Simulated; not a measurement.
# AlCO (quartet): PBE, BLYP, r2SCAN, PBE0, B3LYP, wB97M-V over vertical spin and charge gaps, cc-pVTZ

How well do these functionals follow the top wave-function level for AlCO (quartet) over vertical spin and charge gaps?

The runs use an electronic-structure code, Gaussian basis; cc-pVTZ, all electrons in the functionals.

To be run: PBE, BLYP, r2SCAN, PBE0, B3LYP, wB97M-V, at charge 0, quartet; charge 0, doublet; charge 0, sextet; charge 1, triplet; charge 1, quintet (not every functional at every point).

5 further runs of the same task are left out: 2 for a known fault of the program, 3 set aside as unsound or not needed.

## (1) The system

The geometry is a PBE0/def2-TZVP stationary point (not a proven minimum).

3 atoms, charge 0, spin multiplicity 4.

Atoms are counted from 1 here; the program's logs count them from 0.

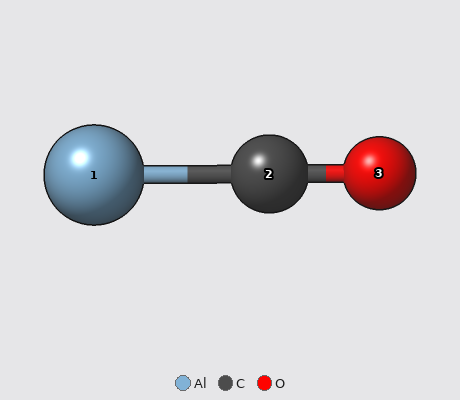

The geometry (aluminium light blue, carbon dark grey, oxygen red); atoms are numbered from 1 in the order of the file.

No dispersion term is added; wB97M-V holds VV10 nonlocal correlation. B3LYP takes the VWN-RPA correlation.

The geometry shown and the zero of energy belong to the point charge 0, quartet. The yardstick, UCCSDT(Q), and other wave-function levels (R restricted, U unrestricted, valence and pair active spaces) come from earlier runs.

## (2) PBE, charge 0, quartet

Input file in.yaml:

```yaml
crystal:
  periodic: [false, false, false]
  atoms:
    - {symbol: Al, position_ang: [0.000000, 0.000000, 1.617200]}
    - {symbol: C, position_ang: [0.000000, 0.000000, -0.229400]}
    - {symbol: O, position_ang: [0.000000, 0.000000, -1.387800]}
basis:
  gaussian: {orbitals: cc-pVTZ}
magnetization: {spin_polarized: true, initial_magnetization: 3}
hamiltonian: {xc: {name: PBE}}
output: {orbitals: {seedname: orbitals}}
```

Launch:

```
$ dft run in.yaml --threads 2 --pin off --events-out ev --progress --plain --max-ram 15360MiB --backend cuda --devices 0, --max-vram 18GiB
```

What it wrote, cut to the lines that bear on the results:

```text
Functional definition: PBE
  name "PBE"
  cite "Perdew, Burke & Ernzerhof, Phys. Rev. Lett. 77, 3865 (1996) doi:10.1103/PhysRevLett.77.3865"
  parent pbe
[...]
604 factors; their error is unknown
[...]
mean field -9672.01513198 eV, -355.4400001730 hartree, gradient 7.6e-6 eV, S^2 3.750976; 0 other end points of the search recorded, 0 dependent functions left out
reference -9672.01516388 eV, -355.4400013451 hartree; 15, 12 occupied and 79, 82 virtual orbitals, 604 factors
Total energy: -9672.01516388 eV, -355.4400013451 hartree
```

Run time: 1.4 s. Hardware: 1 × H100 (card shared with other runs) with 2 threads of AMD EPYC 7R13, shared host; peak host memory 0.77 GiB.

From the report: ⟨S²⟩ of the determinant 3.751 (pure quartet: 3.75).

## (3) PBE, charge 0, doublet

Edit in.yaml of step 2 so:

```diff
@@ -8,3 +8,3 @@
   gaussian: {orbitals: cc-pVTZ}
-magnetization: {spin_polarized: true, initial_magnetization: 3}
+magnetization: {spin_polarized: true, initial_magnetization: 1}
 hamiltonian: {xc: {name: PBE}}
```

The command is unchanged.

What it wrote, cut to the lines that bear on the results:

```text
Functional definition: PBE
  name "PBE"
  cite "Perdew, Burke & Ernzerhof, Phys. Rev. Lett. 77, 3865 (1996) doi:10.1103/PhysRevLett.77.3865"
  parent pbe
[...]
604 factors; their error is unknown
[...]
mean field -9672.97109454 eV, -355.4751311491 hartree, gradient 1.7e-5 eV, S^2 0.754072; 11 other end points of the search recorded, 0 dependent functions left out
reference -9672.97112314 eV, -355.4751322002 hartree; 14, 13 occupied and 80, 81 virtual orbitals, 604 factors
Total energy: -9672.97112314 eV, -355.4751322002 hartree
```

Wall time 5.5 s (1 × H100 (card shared with other runs) with 2 threads of AMD EPYC 7R13, shared host); peak host memory 0.77 GiB.

From the report: ⟨S²⟩ of the determinant 0.754 (pure doublet: 0.75).

From charge 0, quartet: -0.956 eV.

## (4) PBE, charge 0, sextet

Edit in.yaml of step 3 so:

```diff
@@ -8,3 +8,3 @@
   gaussian: {orbitals: cc-pVTZ}
-magnetization: {spin_polarized: true, initial_magnetization: 1}
+magnetization: {spin_polarized: true, initial_magnetization: 5}
 hamiltonian: {xc: {name: PBE}}
```

Same command.

What it wrote, cut to the lines that bear on the results:

```text
Functional definition: PBE
  name "PBE"
  cite "Perdew, Burke & Ernzerhof, Phys. Rev. Lett. 77, 3865 (1996) doi:10.1103/PhysRevLett.77.3865"
  parent pbe
[...]
604 factors; their error is unknown
[...]
mean field -9663.43212268 eV, -355.1245803988 hartree, gradient 2.0e-6 eV, S^2 8.755325; 11 other end points of the search recorded, 0 dependent functions left out
reference -9663.43215587 eV, -355.1245816186 hartree; 16, 11 occupied and 78, 83 virtual orbitals, 604 factors
Total energy: -9663.43215587 eV, -355.1245816186 hartree
```

It took 7 s on 1 × H100 (card shared with other runs) with 2 threads of AMD EPYC 7R13, shared host; peak host memory 0.77 GiB.

From the report: ⟨S²⟩ of the determinant 8.755 (pure sextet: 8.75).

From charge 0, quartet: +8.583 eV.

## (5) PBE, charge 1, triplet

Edit in.yaml of step 4 so:

```diff
@@ -8,3 +8,4 @@
   gaussian: {orbitals: cc-pVTZ}
-magnetization: {spin_polarized: true, initial_magnetization: 5}
+total_charge: 1
+magnetization: {spin_polarized: true, initial_magnetization: 2}
 hamiltonian: {xc: {name: PBE}}
```

Same command.

What it wrote, cut to the lines that bear on the results:

```text
Functional definition: PBE
  name "PBE"
  cite "Perdew, Burke & Ernzerhof, Phys. Rev. Lett. 77, 3865 (1996) doi:10.1103/PhysRevLett.77.3865"
  parent pbe
[...]
604 factors; their error is unknown
[...]
mean field -9664.43895290 eV, -355.1615807270 hartree, gradient 1.9e-5 eV, S^2 2.001078; 4 other end points of the search recorded, 0 dependent functions left out
reference -9664.43898836 eV, -355.1615820304 hartree; 14, 12 occupied and 80, 82 virtual orbitals, 604 factors
Total energy: -9664.43898836 eV, -355.1615820304 hartree
```

It took 1.7 s on 1 × H100 (card shared with other runs) with 2 threads of AMD EPYC 7R13, shared host; peak host memory 0.77 GiB.

From the report: ⟨S²⟩ of the determinant 2.001 (pure triplet: 2.00).

From charge 0, quartet: +7.576 eV.

## (6) PBE, charge 1, quintet

Edit in.yaml of step 5 so:

```diff
@@ -9,3 +9,3 @@
 total_charge: 1
-magnetization: {spin_polarized: true, initial_magnetization: 2}
+magnetization: {spin_polarized: true, initial_magnetization: 4}
 hamiltonian: {xc: {name: PBE}}
```

Launched as before.

What it wrote, cut to the lines that bear on the results:

```text
Functional definition: PBE
  name "PBE"
  cite "Perdew, Burke & Ernzerhof, Phys. Rev. Lett. 77, 3865 (1996) doi:10.1103/PhysRevLett.77.3865"
  parent pbe
[...]
604 factors; their error is unknown
[...]
mean field -9658.38338400 eV, -354.9390426746 hartree, gradient 4.4e-5 eV, S^2 6.004171; 7 other end points of the search recorded, 0 dependent functions left out
reference -9658.38342051 eV, -354.9390440163 hartree; 15, 11 occupied and 79, 83 virtual orbitals, 604 factors
Total energy: -9658.38342051 eV, -354.9390440163 hartree
```

It took 3.2 s on 1 × H100 (card shared with other runs) with 2 threads of AMD EPYC 7R13, shared host; peak host memory 0.77 GiB.

From the report: ⟨S²⟩ of the determinant 6.004 (pure quintet: 6.00).

From charge 0, quartet: +13.632 eV.

## (7) BLYP, charge 0, quartet

Edit in.yaml of step 6 so:

```diff
@@ -8,5 +8,3 @@
   gaussian: {orbitals: cc-pVTZ}
-total_charge: 1
-magnetization: {spin_polarized: true, initial_magnetization: 4}
-hamiltonian: {xc: {name: PBE}}
-output: {orbitals: {seedname: orbitals}}
+magnetization: {spin_polarized: true, initial_magnetization: 3}
+hamiltonian: {xc: {name: BLYP}}
```

Same command.

What it wrote, cut to the lines that bear on the results:

```text
Functional definition: BLYP
  name "BLYP"
  cite "Becke, Phys. Rev. A 38, 3098 (1988) doi:10.1103/PhysRevA.38.3098"
  cite "Lee, Yang & Parr, Phys. Rev. B 37, 785 (1988) doi:10.1103/PhysRevB.37.785"
[...]
604 factors; their error is unknown
[...]
mean field -9678.62040132 eV, -355.6827393441 hartree, gradient 5.0e-5 eV, S^2 3.750934; 0 other end points of the search recorded, 0 dependent functions left out
reference -9678.62063731 eV, -355.6827480165 hartree; 15, 12 occupied and 79, 82 virtual orbitals, 604 factors
Total energy: -9678.62063731 eV, -355.6827480165 hartree
```

Wall time 1.4 s (1 × H100 (card shared with other runs) with 2 threads of AMD EPYC 7R13, shared host); peak host memory 0.77 GiB.

From the report: ⟨S²⟩ of the determinant 3.751 (pure quartet: 3.75).

## (8) BLYP, charge 1, quintet

Edit in.yaml of step 7 so:

```diff
@@ -8,3 +8,4 @@
   gaussian: {orbitals: cc-pVTZ}
-magnetization: {spin_polarized: true, initial_magnetization: 3}
+total_charge: 1
+magnetization: {spin_polarized: true, initial_magnetization: 4}
 hamiltonian: {xc: {name: BLYP}}
```

Launched as before.

What it wrote, cut to the lines that bear on the results:

```text
Functional definition: BLYP
  name "BLYP"
  cite "Becke, Phys. Rev. A 38, 3098 (1988) doi:10.1103/PhysRevA.38.3098"
  cite "Lee, Yang & Parr, Phys. Rev. B 37, 785 (1988) doi:10.1103/PhysRevB.37.785"
[...]
604 factors; their error is unknown
[...]
mean field -9665.18597871 eV, -355.1890334194 hartree, gradient 4.2e-5 eV, S^2 6.003956; 7 other end points of the search recorded, 0 dependent functions left out
reference -9665.18623182 eV, -355.1890427207 hartree; 15, 11 occupied and 79, 83 virtual orbitals, 604 factors
Total energy: -9665.18623182 eV, -355.1890427207 hartree
```

It took 2.8 s on 1 × H100 (card shared with other runs) with 2 threads of AMD EPYC 7R13, shared host; peak host memory 0.77 GiB.

From the report: ⟨S²⟩ of the determinant 6.004 (pure quintet: 6.00).

From charge 0, quartet: +13.434 eV.

## (9) r2SCAN, charge 0, quartet

Edit in.yaml of step 8 so:

```diff
@@ -8,4 +8,4 @@
   gaussian: {orbitals: cc-pVTZ}
-total_charge: 1
-magnetization: {spin_polarized: true, initial_magnetization: 4}
-hamiltonian: {xc: {name: BLYP}}
+magnetization: {spin_polarized: true, initial_magnetization: 3}
+hamiltonian: {xc: {name: r2SCAN}}
+output: {forces: true}
```

The command is unchanged.

What it wrote:

```text
Functional definition: r2SCAN
  name "r2SCAN"
  cite "Furness, Kaplan, Ning, Perdew & Sun, J. Phys. Chem. Lett. 11, 8208 (2020) doi:10.1021/acs.jpclett.0c02405"
  cite "Furness, Kaplan, Ning, Perdew & Sun, J. Phys. Chem. Lett. 11, 9248 (2020) doi:10.1021/acs.jpclett.0c03077"
  parent r2scan
  parameter k0 = 0.174
  parameter k1 = 0.065
  parameter a1 = 4.9479
  exchange = r2scan_x(k0 = k0, k1 = k1, a1 = a1)
  correlation = r2scan_c
604 factors; their error is unknown
mean field evaluation 1: about -9666.2867 eV, gradient 4.2e1 eV
mean field evaluation 2: about -9477.6989 eV, gradient 1.5e2 eV
mean field evaluation 4: about -9673.5398 eV, gradient 3.1e1 eV
mean field evaluation 8: about -9676.9224 eV, gradient 5.2e-2 eV
mean field evaluation 16: about -9676.9118 eV, gradient 1.3e-4 eV
mean field -9676.91175102 eV, -355.6199476035 hartree, gradient 3.1e-5 eV, S^2 3.752491; 0 other end points of the search recorded, 0 dependent functions left out
the calculation of the forces begins
reference -9676.91176331 eV, -355.6199480553 hartree; 15, 12 occupied and 79, 82 virtual orbitals, 604 factors
Total energy: -9676.91176331 eV, -355.6199480553 hartree
Atom 0 at     0.000000     0.000000     1.617200 Å, force     0.000000    -0.000000     0.235570 eV/Å
Atom 1 at     0.000000     0.000000    -0.229400 Å, force    -0.000000     0.000000     0.395101 eV/Å
Atom 2 at     0.000000     0.000000    -1.387800 Å, force     0.000000     0.000000    -0.630671 eV/Å
Dipole moment:     0.000000     0.000000     0.474164 e Å
```

It took 1.9 s on 1 × H100 (card shared with other runs) with 2 threads of AMD EPYC 7R13, shared host; peak host memory 0.79 GiB.

From the report: ⟨S²⟩ of the determinant 3.752 (pure quartet: 3.75).

## (10) r2SCAN, charge 0, doublet

Edit in.yaml of step 9 so:

```diff
@@ -8,4 +8,3 @@
   gaussian: {orbitals: cc-pVTZ}
-magnetization: {spin_polarized: true, initial_magnetization: 3}
+magnetization: {spin_polarized: true, initial_magnetization: 1}
 hamiltonian: {xc: {name: r2SCAN}}
-output: {forces: true}
```

Same command.

What it wrote, cut to the lines that bear on the results:

```text
Functional definition: r2SCAN
  name "r2SCAN"
  cite "Furness, Kaplan, Ning, Perdew & Sun, J. Phys. Chem. Lett. 11, 8208 (2020) doi:10.1021/acs.jpclett.0c02405"
  cite "Furness, Kaplan, Ning, Perdew & Sun, J. Phys. Chem. Lett. 11, 9248 (2020) doi:10.1021/acs.jpclett.0c03077"
  parent r2scan
[...]
604 factors; their error is unknown
[...]
mean field -9677.60584825 eV, -355.6454552065 hartree, gradient 7.7e-7 eV, S^2 0.803464; 14 other end points of the search recorded, 0 dependent functions left out
reference -9677.60586045 eV, -355.6454556548 hartree; 14, 13 occupied and 80, 81 virtual orbitals, 604 factors
Total energy: -9677.60586045 eV, -355.6454556548 hartree
```

Wall time 8 s (1 × H100 (card shared with other runs) with 2 threads of AMD EPYC 7R13, shared host); peak host memory 0.79 GiB.

From the report: ⟨S²⟩ of the determinant 0.803 (pure doublet: 0.75).

From charge 0, quartet: -0.694 eV.

## (11) r2SCAN, charge 0, sextet

Edit in.yaml of step 10 so:

```diff
@@ -8,3 +8,4 @@
   gaussian: {orbitals: cc-pVTZ}
-magnetization: {spin_polarized: true, initial_magnetization: 1}
+magnetization: {spin_polarized: true, initial_magnetization: 5}
 hamiltonian: {xc: {name: r2SCAN}}
+output: {forces: true}
```

Launched as before.

What it wrote:

```text
Functional definition: r2SCAN
  name "r2SCAN"
  cite "Furness, Kaplan, Ning, Perdew & Sun, J. Phys. Chem. Lett. 11, 8208 (2020) doi:10.1021/acs.jpclett.0c02405"
  cite "Furness, Kaplan, Ning, Perdew & Sun, J. Phys. Chem. Lett. 11, 9248 (2020) doi:10.1021/acs.jpclett.0c03077"
  parent r2scan
  parameter k0 = 0.174
  parameter k1 = 0.065
  parameter a1 = 4.9479
  exchange = r2scan_x(k0 = k0, k1 = k1, a1 = a1)
  correlation = r2scan_c
604 factors; their error is unknown
mean field evaluation 1: about -9665.3051 eV, gradient 2.5e1 eV
mean field evaluation 2: about -9658.4930 eV, gradient 3.7e1 eV
mean field evaluation 4: about -9668.6794 eV, gradient 2.3e0 eV
mean field evaluation 8: about -9668.7115 eV, gradient 5.5e-2 eV
mean field evaluation 16: about -9668.6950 eV, gradient 8.5e-5 eV
mean field evaluation 32: about -9664.3510 eV, gradient 2.6e1 eV
mean field evaluation 64: about -9668.4170 eV, gradient 1.0e-3 eV
mean field evaluation 96: about -9668.6950 eV, gradient 9.5e-6 eV
mean field evaluation 128: about -9667.7406 eV, gradient 1.0e1 eV
mean field -9668.69501211 eV, -355.3179880182 hartree, gradient 1.7e-5 eV, S^2 8.760676; 11 other end points of the search recorded, 0 dependent functions left out
the calculation of the forces begins
reference -9668.69502434 eV, -355.3179884676 hartree; 16, 11 occupied and 78, 83 virtual orbitals, 604 factors
Total energy: -9668.69502434 eV, -355.3179884676 hartree
Atom 0 at     0.000000     0.000000     1.617200 Å, force    -0.000000    -0.000000     1.452521 eV/Å
Atom 1 at     0.000000     0.000000    -0.229400 Å, force     0.000000     0.000000    16.323896 eV/Å
Atom 2 at     0.000000     0.000000    -1.387800 Å, force    -0.000000    -0.000000   -17.776416 eV/Å
Dipole moment:     0.000000     0.000000    -0.358287 e Å
```

Wall time 14 s (1 × H100 (card shared with other runs) with 2 threads of AMD EPYC 7R13, shared host); peak host memory 0.8 GiB.

From the report: ⟨S²⟩ of the determinant 8.761 (pure sextet: 8.75).

From charge 0, quartet: +8.217 eV.

## (12) r2SCAN, charge 1, triplet

Edit in.yaml of step 11 so:

```diff
@@ -8,3 +8,4 @@
   gaussian: {orbitals: cc-pVTZ}
-magnetization: {spin_polarized: true, initial_magnetization: 5}
+total_charge: 1
+magnetization: {spin_polarized: true, initial_magnetization: 2}
 hamiltonian: {xc: {name: r2SCAN}}
```

The command is unchanged.

What it wrote:

```text
Functional definition: r2SCAN
  name "r2SCAN"
  cite "Furness, Kaplan, Ning, Perdew & Sun, J. Phys. Chem. Lett. 11, 8208 (2020) doi:10.1021/acs.jpclett.0c02405"
  cite "Furness, Kaplan, Ning, Perdew & Sun, J. Phys. Chem. Lett. 11, 9248 (2020) doi:10.1021/acs.jpclett.0c03077"
  parent r2scan
  parameter k0 = 0.174
  parameter k1 = 0.065
  parameter a1 = 4.9479
  exchange = r2scan_x(k0 = k0, k1 = k1, a1 = a1)
  correlation = r2scan_c
604 factors; their error is unknown
mean field evaluation 1: about -9635.1304 eV, gradient 7.6e1 eV
mean field evaluation 2: about -9264.4142 eV, gradient 1.7e2 eV
mean field evaluation 4: about -9635.9739 eV, gradient 8.7e1 eV
mean field evaluation 8: about -9669.2488 eV, gradient 7.8e-1 eV
mean field evaluation 16: about -9669.2443 eV, gradient 4.4e-3 eV
mean field evaluation 32: about -9665.9497 eV, gradient 6.5e-5 eV
mean field -9669.24430522 eV, -355.3381741678 hartree, gradient 8.2e-5 eV, S^2 2.002139; 4 other end points of the search recorded, 0 dependent functions left out
the calculation of the forces begins
reference -9669.24431875 eV, -355.3381746648 hartree; 14, 12 occupied and 80, 82 virtual orbitals, 604 factors
Total energy: -9669.24431875 eV, -355.3381746648 hartree
Atom 0 at     0.000000     0.000000     1.617200 Å, force     0.000000     0.000000     1.554234 eV/Å
Atom 1 at     0.000000     0.000000    -0.229400 Å, force    -0.000000    -0.000000    -3.516656 eV/Å
Atom 2 at     0.000000     0.000000    -1.387800 Å, force     0.000000     0.000000     1.962422 eV/Å
Dipole moment:     0.000000     0.000000     1.055606 e Å
```

It took 2.9 s on 1 × H100 (card shared with other runs) with 2 threads of AMD EPYC 7R13, shared host; peak host memory 0.79 GiB.

From the report: ⟨S²⟩ of the determinant 2.002 (pure triplet: 2.00).

From charge 0, quartet: +7.667 eV.

## (13) r2SCAN, charge 1, quintet

Edit in.yaml of step 12 so:

```diff
@@ -9,4 +9,3 @@
 total_charge: 1
-magnetization: {spin_polarized: true, initial_magnetization: 2}
+magnetization: {spin_polarized: true, initial_magnetization: 4}
 hamiltonian: {xc: {name: r2SCAN}}
-output: {forces: true}
```

The command is unchanged.

What it wrote, cut to the lines that bear on the results:

```text
Functional definition: r2SCAN
  name "r2SCAN"
  cite "Furness, Kaplan, Ning, Perdew & Sun, J. Phys. Chem. Lett. 11, 8208 (2020) doi:10.1021/acs.jpclett.0c02405"
  cite "Furness, Kaplan, Ning, Perdew & Sun, J. Phys. Chem. Lett. 11, 9248 (2020) doi:10.1021/acs.jpclett.0c03077"
  parent r2scan
[...]
604 factors; their error is unknown
[...]
mean field -9663.55351110 eV, -355.1290413410 hartree, gradient 8.5e-5 eV, S^2 6.008506; 3 other end points of the search recorded, 0 dependent functions left out
reference -9663.55352464 eV, -355.1290418388 hartree; 15, 11 occupied and 79, 83 virtual orbitals, 604 factors
Total energy: -9663.55352464 eV, -355.1290418388 hartree
```

Wall time 7 s (1 × H100 (card shared with other runs) with 2 threads of AMD EPYC 7R13, shared host); peak host memory 0.79 GiB.

From the report: ⟨S²⟩ of the determinant 6.009 (pure quintet: 6.00).

From charge 0, quartet: +13.358 eV.

## (14) PBE0, charge 0, quartet

Edit in.yaml of step 13 so:

```diff
@@ -8,4 +8,4 @@
   gaussian: {orbitals: cc-pVTZ}
-total_charge: 1
-magnetization: {spin_polarized: true, initial_magnetization: 4}
-hamiltonian: {xc: {name: r2SCAN}}
+magnetization: {spin_polarized: true, initial_magnetization: 3}
+hamiltonian: {xc: {name: PBE0}}
+output: {forces: true, orbitals: {seedname: orbitals}}
```

Launched as before.

What it wrote, cut to the lines that bear on the results:

```text
Functional definition: PBE0
  name "PBE0"
  cite "Adamo & Barone, J. Chem. Phys. 110, 6158 (1999) doi:10.1063/1.478522"
  cite "Perdew, Burke & Ernzerhof, Phys. Rev. Lett. 77, 3865 (1996) doi:10.1103/PhysRevLett.77.3865"
  parent pbe
[...]
625 factors; their error is unknown
[...]
mean field -9672.39974159 eV, -355.4541343156 hartree, gradient 5.5e-5 eV, S^2 3.752456; 0 other end points of the search recorded, 0 dependent functions left out
[...]
reference -9672.39976563 eV, -355.4541351989 hartree; 15, 12 occupied and 79, 82 virtual orbitals, 625 factors
Total energy: -9672.39976563 eV, -355.4541351989 hartree
Atom 0 at     0.000000     0.000000     1.617200 Å, force    -0.000000     0.000000     0.106509 eV/Å
Atom 1 at     0.000000     0.000000    -0.229400 Å, force     0.000000    -0.000000    -0.029554 eV/Å
Atom 2 at     0.000000     0.000000    -1.387800 Å, force    -0.000000     0.000000    -0.076955 eV/Å
Dipole moment:     0.000000     0.000000     0.488482 e Å
```

Wall time 1.5 s (1 × H100 (card shared with other runs) with 2 threads of AMD EPYC 7R13, shared host); peak host memory 0.79 GiB.

From the report: ⟨S²⟩ of the determinant 3.752 (pure quartet: 3.75).

(Continued in part 2 of 3.)
